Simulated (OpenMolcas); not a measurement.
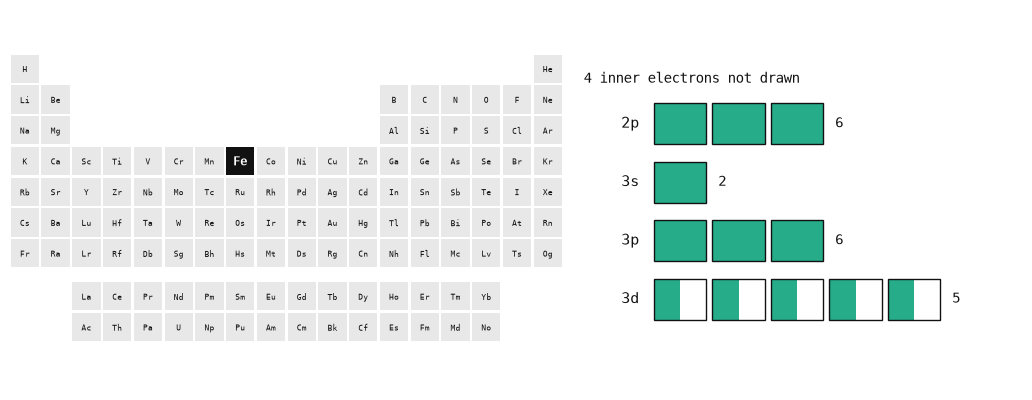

Figure 1. Left, the place of iron in the periodic table; right, the outer shells of the leading configuration of the lowest level: a box for each of the 2l + 1 orbitals, shaded by the share of the shell that is filled, with the electron count at the right.

# Run report: Fe³⁺, multiconfigurational calculation (part 1 of 2)

System: Fe³⁺, among 6 point charges of −1.5 e at 2.05 Å, trigonal antiprism (D3d), axial distortion 0.89, whose field is part of the energies.
Method: state-averaged CASSCF, active space 5 electrons in the shell 3d, basis ANO-RCC-VDZP, DKH2 scalar Hamiltonian, spin-orbit coupling by RASSI with atomic mean-field integrals (OpenMolcas).

Summary:

- outcome: converged
- energy of the lowest spin-free term: −1276.44936 hartree
- energy of the lowest spin-orbit level: −1276.44950 hartree
- largest spread among components of a term: 0.0 cm⁻¹
- hardware: 1 thread of Intel Xeon (Granite Rapids), 96 GiB of memory available, shared host
- wall time: 17 s

Notes:

Without dynamic correlation the splittings between terms come out too large, often by 20 to 50 %. Limits: point charges lack covalency, field too small at true ligand charges; small active space favours high spin, ground spin may be wrong.

The input:
```
&GATEWAY
Coord
1

Fe 0.0 0.0 0.0
Basis=ANO-RCC-VDZP
Group=XYZ
NoMove
AngMom=0.0 0.0 0.0
AMFI
XField
3 Angstrom 0
0.000000 1.540438 1.352608 -1.500000
1.334059 -0.770219 1.352608 -1.500000
1.334059 0.770219 -1.352608 -1.500000
&SEWARD
&RASSCF
FileOrb=start.orb
Symmetry=1
Spin=6
nActEl=5 0 0
Inactive=3 6
Ras2=5 0
CIRoot=1 1 1
SDav=1
CIMx=300
Iter=120 100
PrWF=0.3
OrbListing=Nothing
MaxOrb=0
>>> COPY $Project.JobIph JOB001
&RASSCF
FileOrb=start.orb
Symmetry=1
Spin=4
nActEl=5 0 0
Inactive=3 6
Ras2=5 0
CIRoot=24 24 1
SDav=24
CIMx=300
Iter=120 100
PrWF=0.3
OrbListing=Nothing
MaxOrb=0
>>> COPY $Project.JobIph JOB002
&RASSCF
FileOrb=start.orb
Symmetry=1
Spin=2
nActEl=5 0 0
Inactive=3 6
Ras2=5 0
CIRoot=75 75 1
SDav=75
CIMx=300
Iter=120 100
PrWF=0.3
OrbListing=Nothing
MaxOrb=0
>>> COPY $Project.JobIph JOB003
&RASSI
NrOfJobIphs=3 1 24 75
1
1 2 3 4 5 6 7 8 9 10 11 12 13 14 15 16 17 18 19 20 21 22 23 24
1 2 3 4 5 6 7 8 9 10 11 12 13 14 15 16 17 18 19 20 21 22 23 24 25 26 27
28 29 30 31 32 33 34 35 36 37 38 39 40 41 42 43 44 45 46 47 48 49 50 51
52 53 54 55 56 57 58 59 60 61 62 63 64 65 66 67 68 69 70 71 72 73 74 75
IphNames
JOB001
JOB002
JOB003
EJob
SpinOrbit
DIPRint=1.0
SOCoupling=1000.0
Subsets=2
Property=9
'ANGMOM' 1 'ANGMOM' 2 'ANGMOM' 3 'MLTPL  1' 1 'MLTPL  1' 2 'MLTPL  1' 3
'AMFI' 1 'AMFI' 2 'AMFI' 3
SOProperty=3
'ANGMOM' 1 'ANGMOM' 2 'ANGMOM' 3
```

The file start.orb holds starting orbitals from an earlier step. A driver script formed the levels outside the program, from RASSI's spin-orbit matrix and the active-space energies, averaged over the components of each term or state.

Run as:
```bash
OMP_NUM_THREADS=1 MOLCAS_MEM=1689 MOLCAS_PROJECT=a pymolcas a.inp > a.log  # once for each step of the input, in one work folder
```

The program's output (extracts):
```
--- SEWARD ---
Basis set label: FE.ANO-RCC...5S4P2D1F.

      Electronic valence basis set:
      ------------------
      Associated Effective Charge  26.000000 au
      Associated Actual Charge     26.000000 au
      Nuclear Model: Point charge

      Shell  nPrim  nBasis  Cartesian Spherical Contaminant
         s      21       5        X
         p      15       4        X
         d      10       2                 X
         f       6       1                 X
                  Relativistic Douglas-Kroll-Hess integrals:
                    - DKH order of Hamiltonian: 2
                    - DKH order of Properties : 0
                  Atomic mean-field integrals
--- RASSCF ---
Wave function specifications:
      -----------------------------

      Number of closed shell electrons          18
      Number of electrons in active shells       5
      Max number of holes in RAS1 space          0
      Max nr of electrons in RAS3 space          0
      Number of inactive orbitals                9
      Number of active orbitals                  5
      Number of secondary orbitals              20
      Spin quantum number                      2.5
      State symmetry                             1
Orbital specifications:
      -----------------------

      Symmetry species                           1   2
                                                ag  au
      Frozen orbitals                            0   0
      Inactive orbitals                          3   6
      Active orbitals                            5   0
      RAS1 orbitals                              0   0
      RAS2 orbitals                              5   0
      RAS3 orbitals                              0   0
      Secondary orbitals                         7  13
      Deleted orbitals                           0   0
      Number of basis functions                 15  19
      Number of CSFs                             1
      Number of root(s) required                 1
      Iter CI   SX   CI       RASSCF       Energy    max ROT     max BLB   max BLB  Level Ln srch  Step   QN
          iter iter root      energy       change     param      element    value   shift minimum  type update
 Nr of preliminary CI iterations:   1
      Total energies have been shifted. Add                -1000.00 au
        1   1    7    1  -276.16464635    0.00E+00  -1.88E-01*   6  12 2 -3.92E-01*  0.00   0.00    SX    NO
        2   1    7    1  -276.41217416   -2.48E-01* -5.85E-02    5  11 2  2.82E-01*  0.26   0.00    SX    NO
        3   1    6    1  -276.44235777   -3.02E-02* -3.39E-02    6  12 2 -8.44E-02*  0.10   0.00    SX    NO
        4   1    6    1  -276.44719608   -4.84E-03*  1.77E-02    5  11 2  5.31E-02*  0.18   0.00    SX    NO
        5   1    6    1  -276.44877103   -1.57E-03* -6.06E-03    6  12 2 -2.71E-02*  0.13   0.66    QN   YES
        6   1    5    1  -276.44936327   -5.92E-04*  2.69E-04    6  12 2 -4.40E-04*  0.15   1.01    QN   YES
        7   1    4    1  -276.44936342   -1.48E-07*  1.29E-04    6  10 1 -7.35E-05   0.15   0.85    QN   YES
        8   1    4    1  -276.44936343   -1.14E-08* -1.94E-05    5  11 2  1.88E-05   0.15   0.84    QN   YES
        9   1    2    1  -276.44936343   -6.19E-10  -3.86E-07    6  12 2 -1.87E-06   0.15   0.97    QN   YES
      Convergence after  9 iterations
       10   1    2    1  -276.44936343    0.00E+00  -3.86E-07    5   8 2 -1.50E-07   0.15   0.97    QN   YES
      Natural orbitals and occupation numbers for root  1
      sym 1:   1.000000   1.000000   1.000000   1.000000   1.000000
::    RASSCF root number  1 Total energy:  -1276.44936343
--- RASSCF ---
Wave function specifications:
      -----------------------------

      Number of closed shell electrons          18
      Number of electrons in active shells       5
      Max number of holes in RAS1 space          0
      Max nr of electrons in RAS3 space          0
      Number of inactive orbitals                9
      Number of active orbitals                  5
      Number of secondary orbitals              20
      Spin quantum number                      1.5
      State symmetry                             1
Orbital specifications:
      -----------------------

      Symmetry species                           1   2
                                                ag  au
      Frozen orbitals                            0   0
      Inactive orbitals                          3   6
      Active orbitals                            5   0
      RAS1 orbitals                              0   0
      RAS2 orbitals                              5   0
      RAS3 orbitals                              0   0
      Secondary orbitals                         7  13
      Deleted orbitals                           0   0
      Number of basis functions                 15  19
      Number of CSFs                            24
      Number of root(s) required                24
      Iter CI   SX   CI       RASSCF       Energy    max ROT     max BLB   max BLB  Level Ln srch  Step   QN
          iter iter root      energy       change     param      element    value   shift minimum  type update
 Nr of preliminary CI iterations:   1
      Total energies have been shifted. Add                -1000.00 au
        1   1    6    0  -276.23252773    0.00E+00   1.62E-02    7  14 1 -2.37E-02*  0.14   0.00    SX    NO
        2   1    6    0  -276.23377398   -1.25E-03* -5.51E-03    6  12 2 -2.30E-02*  0.11   0.00    SX    NO
        3   1    6    0  -276.23396461   -1.91E-04* -3.66E-03    4  11 2  9.03E-03*  0.13   0.00    SX    NO
        4   1    6    0  -276.23402015   -5.55E-05*  1.94E-03    6  12 2 -5.65E-03*  0.12   0.00    SX    NO
        5   1    6    0  -276.23403697   -1.68E-05*  7.04E-04    4  11 2  3.05E-03*  0.13   0.64    QN   YES
        6   1    3    0  -276.23404464   -7.67E-06*  5.77E-06    6  13 1 -1.11E-05   0.12   1.00    QN   YES
        7   1    3    0  -276.23404464   -3.18E-10   1.69E-06    6  12 2 -2.46E-06   0.12   1.05    QN   YES
      Convergence after  7 iterations
        8   1    3    0  -276.23404464   -5.00E-12   1.69E-06    6  10 1 -3.20E-07   0.12   1.05    QN   YES
      Natural orbitals and occupation numbers for root  1
      sym 1:   1.279801   0.720199   1.000000   0.720199   1.279801
      Natural orbitals and occupation numbers for root  2
      sym 1:   1.192684   0.810730   1.017128   0.620478   1.358980
      Natural orbitals and occupation numbers for root  3
      sym 1:   1.176816   0.607480   1.358298   0.823184   1.034222
::    RASSCF root number  1 Total energy:  -1276.28395202
::    RASSCF root number  2 Total energy:  -1276.28264870
::    RASSCF root number  3 Total energy:  -1276.28264869
::    RASSCF root number  4 Total energy:  -1276.28195930
::    RASSCF root number  5 Total energy:  -1276.28018737
::    RASSCF root number  6 Total energy:  -1276.28018737
::    RASSCF root number  7 Total energy:  -1276.27982821
::    RASSCF root number  8 Total energy:  -1276.27982821
::    RASSCF root number  9 Total energy:  -1276.27884695
::    RASSCF root number 10 Total energy:  -1276.25401108
::    RASSCF root number 11 Total energy:  -1276.25401108
::    RASSCF root number 12 Total energy:  -1276.25154606
::    RASSCF root number 13 Total energy:  -1276.24001419
::    RASSCF root number 14 Total energy:  -1276.23909112
::    RASSCF root number 15 Total energy:  -1276.23909111
::    RASSCF root number 16 Total energy:  -1276.23552263
::    RASSCF root number 17 Total energy:  -1276.23552262
::    RASSCF root number 18 Total energy:  -1276.16424785
::    RASSCF root number 19 Total energy:  -1276.16420014
::    RASSCF root number 20 Total energy:  -1276.16420014
::    RASSCF root number 21 Total energy:  -1276.16145710
::    RASSCF root number 22 Total energy:  -1276.16145710
::    RASSCF root number 23 Total energy:  -1276.16132717
::    RASSCF root number 24 Total energy:  -1276.16128515
--- RASSCF ---
Wave function specifications:
      -----------------------------

      Number of closed shell electrons          18
      Number of electrons in active shells       5
      Max number of holes in RAS1 space          0
      Max nr of electrons in RAS3 space          0
      Number of inactive orbitals                9
      Number of active orbitals                  5
      Number of secondary orbitals              20
      Spin quantum number                      0.5
      State symmetry                             1
Orbital specifications:
      -----------------------

      Symmetry species                           1   2
                                                ag  au
      Frozen orbitals                            0   0
      Inactive orbitals                          3   6
      Active orbitals                            5   0
      RAS1 orbitals                              0   0
      RAS2 orbitals                              5   0
      RAS3 orbitals                              0   0
      Secondary orbitals                         7  13
      Deleted orbitals                           0   0
      Number of basis functions                 15  19
      Number of CSFs                            75
      Number of root(s) required                75
      Iter CI   SX   CI       RASSCF       Energy    max ROT     max BLB   max BLB  Level Ln srch  Step   QN
          iter iter root      energy       change     param      element    value   shift minimum  type update
 Nr of preliminary CI iterations:   1
      Total energies have been shifted. Add                -1000.00 au
        1   1    6    0  -276.10576788    0.00E+00  -9.63E-03    7  14 1 -1.40E-02*  0.12   0.00    SX    NO
        2   1    6    0  -276.10621524   -4.47E-04*  3.51E-03    6  12 2 -1.41E-02*  0.11   0.00    SX    NO
        3   1    6    0  -276.10628773   -7.25E-05*  2.33E-03    4  11 2  5.78E-03*  0.11   0.00    SX    NO
        4   1    6    0  -276.10630972   -2.20E-05* -1.27E-03    6  12 2 -3.66E-03*  0.11   0.00    SX    NO
        5   1    5    0  -276.10631672   -7.00E-06*  4.67E-04    4  11 2  2.02E-03*  0.11   0.64    QN   YES
        6   1    3    0  -276.10632011   -3.39E-06*  2.65E-06    4  11 1 -4.99E-06   0.11   1.00    QN   YES
        7   1    2    0  -276.10632011   -8.07E-11   3.04E-07    6  12 2 -1.37E-06   0.11   1.09    QN   YES
      Convergence after  7 iterations
        8   1    2    0  -276.10632011   -2.50E-12   3.04E-07    6  12 2 -8.71E-08   0.11   1.09    QN   YES
      Natural orbitals and occupation numbers for root  1
      sym 1:   1.011195   0.622237   1.357377   0.605590   1.403600
      Natural orbitals and occupation numbers for root  2
      sym 1:   1.403382   0.600926   1.357692   0.627221   1.010779
      Natural orbitals and occupation numbers for root  3
      sym 1:   1.303278   0.678668   1.303278   0.678668   1.036108
::    RASSCF root number  1 Total energy:  -1276.21152826
::    RASSCF root number  2 Total energy:  -1276.21152826
::    RASSCF root number  3 Total energy:  -1276.21134123
::    RASSCF root number  4 Total energy:  -1276.21062736
::    RASSCF root number  5 Total energy:  -1276.20962084
::    RASSCF root number  6 Total energy:  -1276.20962084
::    RASSCF root number  7 Total energy:  -1276.20929089
::    RASSCF root number  8 Total energy:  -1276.20889549
::    RASSCF root number  9 Total energy:  -1276.20880625
::    RASSCF root number 10 Total energy:  -1276.20880625
::    RASSCF root number 11 Total energy:  -1276.20828782
::    RASSCF root number 12 Total energy:  -1276.20828782
::    RASSCF root number 13 Total energy:  -1276.20745983
::    RASSCF root number 14 Total energy:  -1276.18335316
::    RASSCF root number 15 Total energy:  -1276.18335316
::    RASSCF root number 16 Total energy:  -1276.18246720
::    RASSCF root number 17 Total energy:  -1276.17726426
::    RASSCF root number 18 Total energy:  -1276.17726426
::    RASSCF root number 19 Total energy:  -1276.17185777
::    RASSCF root number 20 Total energy:  -1276.17080480
::    RASSCF root number 21 Total energy:  -1276.17080479
::    RASSCF root number 22 Total energy:  -1276.16959423
::    RASSCF root number 23 Total energy:  -1276.16587211
::    RASSCF root number 24 Total energy:  -1276.16493045
::    RASSCF root number 25 Total energy:  -1276.16493045
::    RASSCF root number 26 Total energy:  -1276.15772043
::    RASSCF root number 27 Total energy:  -1276.15772042
::    RASSCF root number 28 Total energy:  -1276.15735589
::    RASSCF root number 29 Total energy:  -1276.15495949
::    RASSCF root number 30 Total energy:  -1276.15495949
```

(Continued in part 2.)
